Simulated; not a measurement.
# How the lattice of CaPd₂Ge₂ takes up heat

CaPd₂Ge₂ in the tetragonal space group I4/mmm, with a = 4.268 Å and c = 10.098 Å. The phonons behind the curve were computed with PBEsol by linear response on a 4 × 4 × 4 mesh of wavevectors (a plane-wave cutoff of 420 eV and 12 × 12 × 12 k-points), at the computed lattice constants.

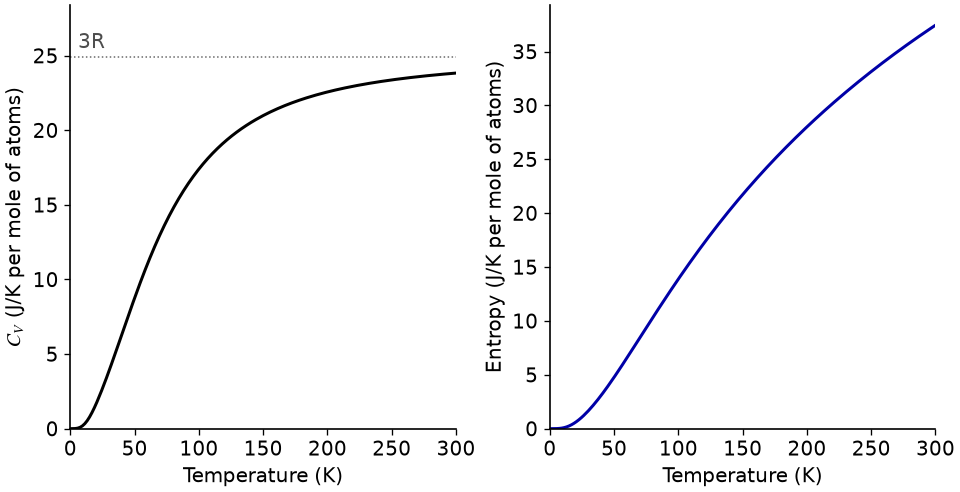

At 300 K the heat capacity is 23.8 J/K per mole of atoms, 96 % of the classical 3R = 24.9. It passes half of the classical value at 67 K. The highest phonon frequency is 237 cm⁻¹, which corresponds to 341 K: far below that temperature the stiffest modes are hardly excited. The vibrational entropy at 300 K is 37.4 J/K per mole of atoms. All of this is harmonic, at constant volume.

The run (DFPT phonons, PBEsol, CaGe2Pd2, 5 atoms, k-mesh 12×12×12, cutoff 420 eV, q-mesh 4×4×4) took 37 s on 1 × NVIDIA GB200 (shared by up to 2 runs) with 16 threads of Arm Neoverse V2, shared host.
